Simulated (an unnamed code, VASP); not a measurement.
## Cross-check of ZnS between VASP and the unnamed code

Wanted: the spread between two codes on one cell, functional and k mesh. Valence electrons are named where the data sets of a main pair hold unlike numbers.

Program: the unnamed code. Level of theory: plane waves, with VASP 6.6.1 beside it; band structure at LDA, band structure at PBE and dielectric response at PBE. Results are calculated unless marked as measured.

The database entry behind the starting cell differs from later determinations by our own check (about 0.1 % short), so it need not match the best structure at ambient conditions.

## (1) Starting point

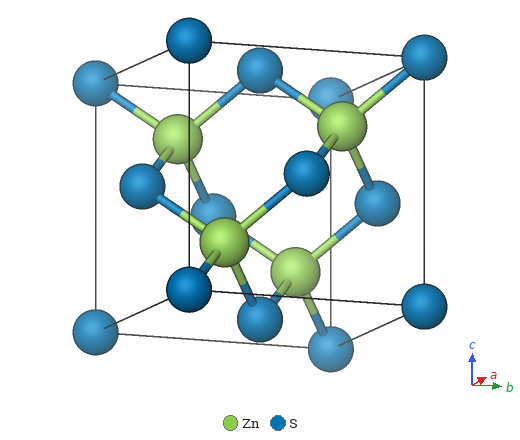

The starting structure, seen from a free direction (zinc green, sulfur blue). This picture shows the conventional cell, with its axes. Bonds to atoms that aren't drawn are left out. Some periodic images of atoms are drawn too.

As a file:

```xyz
2
Lattice="0.0000 2.7020 2.7020 2.7020 0.0000 2.7020 2.7020 2.7020 0.0000" Properties=species:S:1:pos:R:3 pbc="T T T"
Zn    1.3510    1.3510    1.3510
S     0.0000    0.0000    0.0000
```

## (2) VASP: band structure, LDA

The same path points are solved in both programs, so levels can be compared one by one.

Lines of VASP's logs that name or quote its potential files are left out.

INCAR reads:

```
SYSTEM = ZnS
PREC = Accurate
ENCUT = 400
EDIFF = 1E-06
NELM = 100
ISMEAR = 0
SIGMA = 0.02
LREAL = .FALSE.
ALGO = Normal
GGA = CA
NBANDS = 21
LORBIT = 11
LWAVE = .FALSE.
LCHARG = .FALSE.
KPAR = 4
```

POSCAR reads:

```
ZnS
1.0
    0.0000000000      2.7020000000      2.7020000000
    2.7020000000      0.0000000000      2.7020000000
    2.7020000000      2.7020000000      0.0000000000
Zn S
1 1
Direct
    0.2500000000      0.2500000000      0.2500000000
    0.0000000000      0.0000000000      0.0000000000
```

KPOINTS reads:

```
Automatic mesh
0
Gamma
5 5 5
0 0 0
```

KPOINTS_OPT reads:

```
Line mode
16
Line-mode
Reciprocal
  0.00000000   0.00000000   0.00000000 GAMMA
  0.50000000   0.00000000   0.50000000 X

  0.50000000   0.00000000   0.50000000 X
  0.50000000   0.25000000   0.75000000 W

  0.50000000   0.25000000   0.75000000 W
  0.37500000   0.37500000   0.75000000 K

  0.37500000   0.37500000   0.75000000 K
  0.00000000   0.00000000   0.00000000 GAMMA

  0.00000000   0.00000000   0.00000000 GAMMA
  0.50000000   0.50000000   0.50000000 L

  0.50000000   0.50000000   0.50000000 L
  0.62500000   0.25000000   0.62500000 U

  0.62500000   0.25000000   0.62500000 U
  0.50000000   0.25000000   0.75000000 W

  0.50000000   0.25000000   0.75000000 W
  0.50000000   0.50000000   0.50000000 L

  0.50000000   0.50000000   0.50000000 L
  0.37500000   0.37500000   0.75000000 K

  0.62500000   0.25000000   0.62500000 U
  0.50000000   0.00000000   0.50000000 X
```

PAW data sets: Zn and S (PBE family, release 64).

The run is started by

```sh
> mpirun -np 4 vasp_std
```

Numbers of over 12 decimals in the logs are rounded to 6 here.

What it wrote:

```text
[banner, memory and clock lines left out]
running    4 mpi-ranks, on    1 nodes
 distrk:  each k-point on    1 cores,    4 groups
 distr:  one band on    1 cores,    1 groups

 POSCAR found type information on POSCAR ZnS
 POSCAR found :  2 types and       2 ions
|                                                                             |
|               ----> ADVICE to this user running VASP <----                  |
|                                                                             |
|     You enforced a specific xc type in the INCAR file but a different       |
|     [... a line on the potential file left out ...]
|     I HOPE YOU KNOW WHAT YOU ARE DOING!                                     |
|                                                                             |

 LDA part: xc-table for (Slater(with rela. corr.)+CA(PZ))
 , standard interpolation
 POSCAR, INCAR and KPOINTS ok, starting setup
 FFT: planning ... GRIDC
 FFT: planning ... GRID_SOFT
 FFT: planning ... GRID
 WAVECAR not read
 entering main loop
       N       E                     dE             d eps       ncg     rms          rms(c)
DAV:   1     0.881660247827E+02    0.88166E+02   -0.65588E+03   428   0.837E+02
DAV:   2    -0.115541255861E+01   -0.89321E+02   -0.80922E+02   450   0.216E+02
DAV:   3    -0.853874549302E+01   -0.73833E+01   -0.72985E+01   485   0.573E+01
DAV:   4    -0.862935069441E+01   -0.90605E-01   -0.90533E-01   495   0.633E+00
DAV:   5    -0.862982041606E+01   -0.46972E-03   -0.46970E-03   483   0.461E-01    0.612E+00
DAV:   6    -0.822336826033E+01    0.40645E+00   -0.60576E-01   555   0.264E+01    0.487E+00
DAV:   7    -0.819756100578E+01    0.25807E-01   -0.13963E-01   506   0.362E+00    0.235E+00
DAV:   8    -0.819138546257E+01    0.61755E-02   -0.54823E-03   589   0.100E+00    0.521E-01
DAV:   9    -0.819092577878E+01    0.45968E-03   -0.10794E-03   480   0.196E-01    0.758E-02
DAV:  10    -0.819094362211E+01   -0.17843E-04   -0.92119E-05   490   0.711E-02    0.349E-02
DAV:  11    -0.819094045264E+01    0.31695E-05   -0.81108E-06   602   0.511E-02    0.642E-03
DAV:  12    -0.819094054281E+01   -0.90175E-07   -0.12687E-06   432   0.952E-03
   1 F= -.81909405E+01 E0= -.81909405E+01  d E =-.380284E-48
 Start KPOINTS_OPT (optional k-point list driver)
k-point batch [1-10\160]
       N       E                     dE             ncg
DAV:   1     0.396190492823E+03   -0.91290E+03      420
DAV:   2    -0.525311850001E+03   -0.92150E+03      455
DAV:   3    -0.603758004220E+03   -0.78446E+02      475
DAV:   4    -0.604631449086E+03   -0.87344E+00      495
DAV:   5    -0.604636021321E+03   -0.45722E-02      493
DAV:   6    -0.604636058324E+03   -0.37003E-04      514
DAV:   7    -0.604636058648E+03   -0.32371E-06      418
[...]
k-point batch [151-160\160]
       N       E                     dE             ncg
DAV:   1     0.259697039154E+03   -0.57744E+04      420
DAV:   2    -0.630054802794E+03   -0.88975E+03      441
DAV:   3    -0.697568343550E+03   -0.67514E+02      532
DAV:   4    -0.698310821961E+03   -0.74248E+00      480
DAV:   5    -0.698314146715E+03   -0.33248E-02      485
DAV:   6    -0.698314174525E+03   -0.27810E-04      510
DAV:   7    -0.698314174802E+03   -0.27666E-06      439
```

Parts of OUTCAR (step 2):

```text
ion  position               nearest neighbor table
   1  0.250  0.250  0.250-   2 2.34   2 2.34   2 2.34   2 2.34
   2  0.000  0.000  0.000-   1 2.34   1 2.34   1 2.34   1 2.34

  LATTYP: Found a face centered cubic cell.
 ALAT       =     5.4040000000

 Subroutine GETGRP returns: Found 24 space group operations
 (whereof 24 operations were pure point group operations)

The static configuration has the point symmetry T_d .

 Found     10 irreducible k-points:

   k-points           NKPTS =     10   k-points in BZ     NKDIM =     10   number of bands    NBANDS=     21

   dimension x,y,z NGX =    28 NGY =   28 NGZ =   28
   dimension x,y,z NGXF=    56 NGYF=   56 NGZF=   56

   ENCUT  =  400.0 eV  29.40 Ry    5.42 a.u.   6.23  6.23  6.23*2*pi/ulx,y,z

   NELECT =      18.0000    total number of electrons

 k-points in reciprocal lattice and weights: Automatic mesh
   0.00000000  0.00000000  0.00000000       0.008
   0.20000000  0.00000000  0.00000000       0.064
   0.40000000  0.00000000  0.00000000       0.064
   0.20000000  0.20000000  0.00000000       0.048
   0.40000000  0.20000000  0.00000000       0.192
  -0.40000000  0.20000000  0.00000000       0.192
  -0.20000000  0.20000000  0.00000000       0.096
   0.40000000  0.40000000  0.00000000       0.048
  -0.40000000  0.40000000  0.00000000       0.096
  -0.40000000  0.40000000  0.20000000       0.192

 average (electrostatic) potential at core
       1 -35.9386       2 -88.6717

 E-fermi :   2.0612

 k-point     1 :       0.0000    0.0000    0.0000
  band No.  band energies     occupation
    ...
      5      -4.1390      2.00000
      6      -4.1390      2.00000
      7       1.8580      2.00000
      8       1.8580      2.00000
      9       1.8580      2.00000
     10       3.7354      0.00000
     11       8.1168      0.00000
     12       8.1168      0.00000
     13       8.1168      0.00000
     14      13.3531      0.00000
    ...

 k-point     2 :       0.2000    0.0000    0.0000
  band No.  band energies     occupation
    ...
      5      -4.1405      2.00000
      6      -4.1405      2.00000
      7      -0.3604      2.00000
      8       1.5174      2.00000
      9       1.5174      2.00000
     10       5.0353      0.00000
     11       8.2242      0.00000
     12       8.6330      0.00000
     13       8.6330      0.00000
     14      12.7084      0.00000
    ...

 k-point     3 :       0.4000    0.0000    0.0000
  band No.  band energies     occupation
    ...
      5      -4.1173      2.00000
      6      -4.1173      2.00000
      7      -2.8586      2.00000
      8       1.0506      2.00000
      9       1.0506      2.00000
     10       5.0163      0.00000
     11       8.7119      0.00000
     12       8.7119      0.00000
     13      10.1061      0.00000
     14      13.4290      0.00000
    ...

  Total       -1.0785015     -1.0785015     -1.0785015      0.0000000      0.0000000     -0.0000000
  in kB      -43.7970942    -43.7970942    -43.7970942      0.0000000      0.0000000     -0.0000000
  external PRESSURE =     -43.7970942 kB  Pullay stress =       0.0000000 kB

  energy-cutoff  :      400.00
  volume of cell :       39.45
      direct lattice vectors                 reciprocal lattice vectors
     0.000000000  2.702000000  2.702000000    -0.185048113  0.185048113  0.185048113
     2.702000000  0.000000000  2.702000000     0.185048113 -0.185048113  0.185048113
     2.702000000  2.702000000  0.000000000     0.185048113  0.185048113 -0.185048113

 POSITION                                       TOTAL-FORCE (eV/Angst)
 -----------------------------------------------------------------------------------
      1.35100      1.35100      1.35100        -0.000000     -0.000000      0.000000
      0.00000      0.00000      0.00000         0.000000      0.000000     -0.000000
 -----------------------------------------------------------------------------------
    total drift:                               -0.000001     -0.000001     -0.000001

  FREE ENERGIE OF THE ION-ELECTRON SYSTEM (eV)
  ---------------------------------------------------
  free  energy   TOTEN  =        -8.1909405428 eV

  energy  without entropy=       -8.1909405428  energy(sigma->0) =       -8.19094054

 total charge
# of ion       s       p       d       tot
------------------------------------------
    1        0.535   0.490   9.804  10.829
    2        1.304   2.395   0.000   3.700
--------------------------------------------------
tot          1.840   2.885   9.804  14.529

[... 3 further parts left out ...]
```

At this level the cell is under a tension of 4.4 GPa, so at these settings it is away from equilibrium.

## (3) the unnamed code: band structure, LDA

The unnamed code runs on its default PAW (the set named soft_2) files.

The same cell, functional (in two slightly different forms), mesh and smearing now go to the unnamed code, which takes its cutoff from its data sets.

input.yaml reads:

```yaml
crystal:
  lattice:
    - [0.0, 2.702, 2.702]
    - [2.702, 0.0, 2.702]
    - [2.702, 2.702, 0.0]
  atoms:
    - { symbol: Zn, position: [0.25, 0.25, 0.25] }
    - { symbol: S, position: [0.0, 0.0, 0.0] }
hamiltonian:
  xc: lda
  pseudopotentials: { kind: paw }
kpoints:
  mp_grid: { grid: [5, 5, 5] }
  band_path:
    path:
      - [0.0, 0.0, 0.0]
      - [0.16667, 0.0, 0.16667]
      - [0.33333, 0.0, 0.33333]
      - [0.5, 0.0, 0.5]
      - [0.5, 0.08333, 0.58333]
      - [0.5, 0.18333, 0.68333]
      - [0.5, 0.25, 0.75]
      - [0.45, 0.3, 0.75]
      - [0.40833, 0.34167, 0.75]
      - [0.35, 0.35, 0.7]
      - [0.225, 0.225, 0.45]
      - [0.075, 0.075, 0.15]
      - [0.03333, 0.03333, 0.03333]
      - [0.23333, 0.23333, 0.23333]
      - [0.4, 0.4, 0.4]
      - [0.51667, 0.46667, 0.51667]
      - [0.55833, 0.38333, 0.55833]
      - [0.60833, 0.28333, 0.60833]
      - [0.60833, 0.25, 0.64167]
      - [0.55833, 0.25, 0.69167]
      - [0.51667, 0.25, 0.73333]
      - [0.5, 0.3, 0.7]
      - [0.5, 0.38333, 0.61667]
      - [0.5, 0.48333, 0.51667]
      - [0.475, 0.475, 0.55]
      - [0.425, 0.425, 0.65]
      - [0.38333, 0.38333, 0.73333]
      - [0.59167, 0.18333, 0.59167]
      - [0.55, 0.1, 0.55]
      - [0.5, 0.0, 0.5]
    npoints: 1
scf:
  occupations: { method: gaussian, width: 0.02 }
  n_extra_bands: 7
output:
  forces: true
  stress: true
  eigenvalues: true
```

The run is started by

```sh
> dft run input.yaml --threads 2 --pin off --max-ram 4608MiB --backend cpu --events-out ev --progress --plain --runs-dir out
```

What it wrote:

```text
scf.n_extra_bands = 7 over 9 filled bands (N_el = 18.0): the run solves 16 bands
Engine: dft, aarch64-unknown-linux-gnu
Pseudopotentials: kind: paw
Pseudopotential: Zn, paw, valence charge 12, recommended cutoff 420 eV (normal), Zn.paw
Pseudopotential: S, paw, valence charge 6, recommended cutoff 420 eV (normal), S.paw
Functional definition: SPW92
  exchange = slater_x
  correlation = pw_c
Crystal: 2 atoms, lattice volume = 39.454 Å³
Basis set: ecut = 420 eV, 749 PW (Γ)
Bands: 16, of which v1, the nominal top of the filled ones, is band 9 counted from 1 (8 counted from 0)
Symmetry: 24 space group operations
Space group: F-43m (ITA 216), of the structure as read, at distance tolerance 3.4e-5 Å
k-points: 10 of 125 (time reversal used)
Non-local potential: Zn, projectors of the file, l = 0: 2, l = 1: 2, l = 2: 3, l = 3: 1
Non-local potential: S, projectors of the file, l = 0: 2, l = 1: 2, l = 2: 2
PAW form: soft (Blöchl's): semilocal exchange-correlation on the pseudo side does not see the compensation charge
PAW frozen core: Zn, regenerated for the run's functional, and the local potential with it (the file was generated under x = pbe(κ = 0.804, μ = 0.219515), c = pbe(β = 0.066725))
PAW frozen core: S, regenerated for the run's functional, and the local potential with it (the file was generated under x = pbe(κ = 0.804, μ = 0.219515), c = pbe(β = 0.066725))
PAW one-centre angular grid: Zn, 590 points (default); XC on 64 Gauss nodes
PAW one-centre angular grid: S, 110 points (default); XC on 64 Gauss nodes
Initial density: superposition of atomic densities (neutral atoms: chi_scale 0, normalization atom), corrected by the library's trained network
Initial wavefunctions: pseudopotential atomic-orbital guess
Functional: x = slater, c = lda
SCF iter   1: F=—  HF=-4117.396932 eV  |F-HF|=—  |Δ(HF+E_count)|=         —  Δρ=6.74e-3  dr2=1.67e-2  ethr=1.77e-3  ⟨swp⟩=5.6  Hψ=913  notcnv=0
preconditioner: auto → none  [insulator: Δε(μ)=1.784 eV  Ē_g=14.679 eV  σ=0.020 eV  W_gap=1.00  n_scr=14 (ndim 8)  ℏωp=25.1 eV  f_vac=0.026  D(μ)=0.00/eV (n_scr^D=0)  ε∞_Penn≈3.9]
SCF iter   2: F=—  HF=-4117.391632 eV  |F-HF|=—  |Δ(HF+E_count)|=   5.30e-3  Δρ=2.29e-3  dr2=9.78e-4  ethr=9.29e-5  ⟨swp⟩=3.0  Hψ=370  notcnv=0  defer=24
SCF iter   3: F=—  HF=-4117.391354 eV  |F-HF|=—  |Δ(HF+E_count)|=   2.78e-4  Δρ=1.07e-3  dr2=2.05e-4  ethr=5.43e-6  ⟨swp⟩=2.0  Hψ=226  notcnv=0  defer=24
SCF iter   4: F=—  HF=-4117.391331 eV  |F-HF|=—  |Δ(HF+E_count)|=   2.37e-5  Δρ=4.20e-4  dr2=4.68e-5  ethr=1.14e-6  ⟨swp⟩=2.4  Hψ=227  notcnv=0  defer=24
SCF iter   5: F=—  HF=-4117.391304 eV  |F-HF|=—  |Δ(HF+E_count)|=   2.63e-5  Δρ=3.31e-5  dr2=5.06e-7  ethr=2.60e-7  ⟨swp⟩=2.0  Hψ=216  notcnv=0  defer=24
SCF iter   6: F=-4117.391304 eV  HF=-4117.391304 eV  |F-HF|=2.27e-8  |Δ(HF+E_count)|=   1.79e-7  Δρ=1.05e-5  dr2=2.65e-8  ethr=5.56e-10  ⟨swp⟩=8.2  Hψ=835  notcnv=0
SCF 1 converged in 6 iterations: F = -4117.391304 eV  dr2 = 2.65e-8
  greatest PAW one-centre occupation: 0.984 electrons in one spin orbital (limit 2), on the Zn atom at site 0 (counted from 0), in its partial waves of l = 2
NSCF: frozen V_eff on 30 k-points
SCF converged after 6 iterations
Free energy (F): -4117.391304 eV
Harris-Foulkes:  -4117.391304 eV  (|F-HF|=2.27e-8)
Internal energy: -4117.391304 eV  (E = F + TS)
E sigma→0 (E₀):  -4117.391304 eV
Fermi energy:    6.442005 eV
--- Per-component energies (eV) ---
  E_band       = -1.679989
  E_kinetic    = 238.662535
  E_local      = -2045.982180  (includes V_loc(G=0)·N_el)
  E_nonlocal   = 646.394842
  E_hartree    = 852.207345
  E_xc         = -231.603838
  E_vxc        = -141.066701  (∫ρ·V_xc dr)
  E_paw        = -2325.400692  (= ΣΔE_a)
  E_vpaw       = -404.106637  (= ΣTr[D̂ρ^β])
  E_aug_tail   = -0.000361  (compensation charges beyond the density's cutoff)
  E_ewald      = -1253.379294
  E_core_change = 1.710339  (= ΣΔE_core)
  E_smearing   = -0.000000  (= −TS)
  E_closure    = 0.000000  (closes the sum)
  Σ components = -4117.391304   (vs F -4117.391304, Δ=0.00e0)
--- Forces (eV/Å), atoms counted from 1 ---
  atom   1  Zn    -0.00000000     0.00000000     0.00000000
  atom   2  S      0.00000000    -0.00000000     0.00000000
  max |Σ_I F_I| component: 5.55e-17 eV/Å
--- Stress (GPa, compression-positive) ---
       -4.474615      -0.000000      -0.000000
        0.000000      -4.474615       0.000000
       -0.000000       0.000000      -4.474615
  P = ⅓ Tr σ = -4.4746 GPa (-44.746 kbar)
--- Band table (eV; the first three rows and the last of 10) ---
  k-point 0: bands = [... 5 lower, -0.4953, 5.5154, 5.5154, 5.5154, 7.3684, 11.7295, 11.7295, 11.7295, ... 3 higher]
  k-point 1: bands = [... 5 lower, -0.4968, 3.2962, 5.1758, 5.1758, 8.6710, 11.8429, 12.2416, 12.2416, ... 3 higher]
  k-point 2: bands = [... 5 lower, -0.4735, 0.8008, 4.7102, 4.7102, 8.6506, 12.3220, 12.3220, 13.7430, ... 3 higher]
  k-point 9: bands = [... 5 lower, -0.2507, 1.0058, 2.6391, 3.4359, 10.8041, 11.0428, 12.5025, 15.1906, ... 3 higher]
```

Run time: 1.7 s. Hardware: 2 threads of Arm Neoverse N1, shared host; peak memory 0.27 GiB.

## (4) Differences

Known differences besides the potentials themselves: the two LDA forms differ slightly; the cutoff is 420 eV in the unnamed code and 400 eV in VASP; the unnamed code makes its cores anew for this functional, VASP keeps those of its PBE data sets; VASP's log shows a relativistic correction to its local exchange, the unnamed code's none. Total energies have different zeros and are not compared.

The two programs side by side:

| quantity | unnamed code | VASP | difference |
| --- | --- | --- | --- |
| pressure (GPa) | -4.47 | -4.38 | -0.09 |
| gap over the path points (eV) | 1.853 | 1.877 | -0.024 |

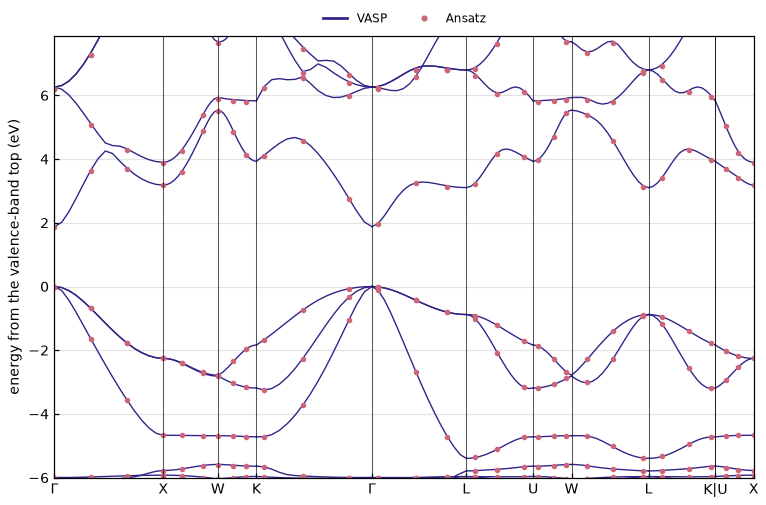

Bands from VASP (lines) and levels from the unnamed code (dots). Dots without a line are higher empty bands that the VASP plot leaves out.

Levels at points of the path, from each program's valence-band top (eV; 4 filled, then empty):

| k (reciprocal lattice) | unnamed code | VASP |
| --- | --- | --- |
| 0.000 0.000 0.000 | -6.01 0.00 0.00 0.00 1.85 6.21 6.21 | -6.00 0.00 0.00 0.00 1.88 6.26 6.26 |
| 0.167 0.000 0.167 | -5.99 -1.65 -0.68 -0.68 3.63 5.08 7.28 | -5.98 -1.64 -0.69 -0.69 3.65 5.11 7.34 |
| 0.333 0.000 0.333 | -5.96 -3.57 -1.77 -1.77 3.70 4.29 9.14 | -5.94 -3.57 -1.78 -1.78 3.71 4.32 9.19 |
| 0.500 0.000 0.500 | -5.79 -4.67 -2.25 -2.25 3.18 3.88 10.69 | -5.77 -4.67 -2.26 -2.26 3.18 3.90 10.72 |
| 0.500 0.083 0.583 | -5.74 -4.67 -2.40 -2.39 3.60 4.25 10.03 | -5.73 -4.67 -2.41 -2.40 3.60 4.28 10.09 |
| 0.500 0.183 0.683 | -5.63 -4.68 -2.72 -2.69 4.88 5.38 8.46 | -5.62 -4.68 -2.73 -2.70 4.90 5.42 8.50 |
| 0.500 0.250 0.750 | -5.60 -4.68 -2.80 -2.77 5.51 5.89 7.65 | -5.58 -4.68 -2.81 -2.78 5.53 5.93 7.68 |
| 0.450 0.300 0.750 | -5.62 -4.69 -3.03 -2.35 4.87 5.83 8.05 | -5.61 -4.69 -3.04 -2.36 4.88 5.87 8.10 |
| 0.408 0.342 0.750 | -5.65 -4.71 -3.15 -1.96 4.13 5.80 8.80 | -5.63 -4.71 -3.16 -1.97 4.15 5.84 8.86 |
| 0.350 0.350 0.700 | -5.67 -4.71 -3.24 -1.67 4.10 6.24 8.80 | -5.66 -4.71 -3.25 -1.67 4.12 6.28 8.86 |

Among the levels compared at these points, filled levels agree within 15 meV and empty ones within 66 meV. The unnamed code's pressure holds a Pulay correction of 0.05 GPa; VASP's holds none.

(Part 1 of 2 ends here.)

[Lines on the potential files, build, host, timing and source positions are cut from VASP's logs without a mark.]

[Logs are printed without paths, hosts, clocks, repeated set-up lines and the standing remarks that a program may print on its own settings, such as how far it seeks lower states.]

[Hosts, paths, dates, database ids (printed as entryN), source tags and the programs' standing remarks are cut or masked in the printed files.]
